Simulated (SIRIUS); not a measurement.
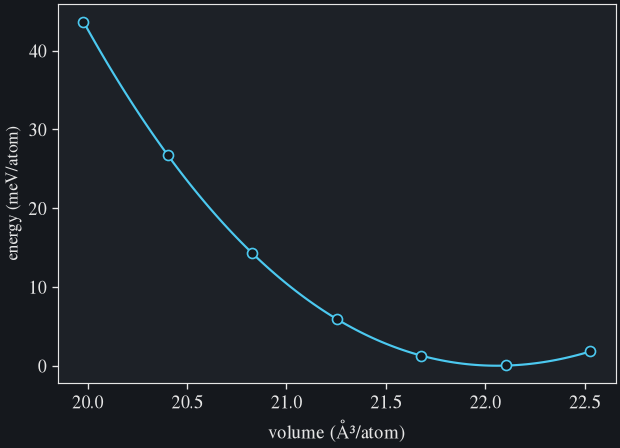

The figure shows the energy against volume for BeTe, space group F-43m (No. 216).

Structure:
```
Te Be
1.0
     0.00000    2.77000    2.77000
     2.77000    0.00000    2.77000
     2.77000    2.77000    0.00000
Te Be
1 1
Direct
  0.75000 0.75000 0.75000
  0.00000 0.00000 0.00000
```

Computed with SIRIUS 7.12.0: plane-wave DFT, no spin polarisation; energies at scaled volumes of the given cell, shape and fractions fixed, counted from the fit's minimum, third-order Birch-Murnaghan fit. Level: PBEsol.

```
       setting                          value
        k mesh                          8×8×8
   occupations                    Fermi–Dirac
smearing width                        0.05 eV
    potentials  dojo sr pbesol 0.4.1 standard
   wave cutoff                        1202 eV
density cutoff                        4809 eV
```

From this curve and the settings, what does the calculation give for the pressure at the same points?

The pressure falls from 7.28 GPa at volume 19.98 Å³/atom to −1.23 GPa at 22.53 Å³/atom, and changes sign near 22.06 Å³/atom.

```json
{"volume (Å³/atom)": "19.98", "pressure (GPa)": "7.28"}
{"volume (Å³/atom)": "20.40", "pressure (GPa)": "5.50"}
{"volume (Å³/atom)": "20.83", "pressure (GPa)": "3.88"}
{"volume (Å³/atom)": "21.25", "pressure (GPa)": "2.41"}
{"volume (Å³/atom)": "21.68", "pressure (GPa)": "1.08"}
{"volume (Å³/atom)": "22.10", "pressure (GPa)": "-0.13"}
{"volume (Å³/atom)": "22.53", "pressure (GPa)": "-1.23"}
```

Timing: the PBEsol equation of state behind this (2 atoms in its input) needed 4 min of wall time on one thread of Intel Xeon Platinum 8259CL (Skylake/Cascade Lake). The host was shared with other jobs.
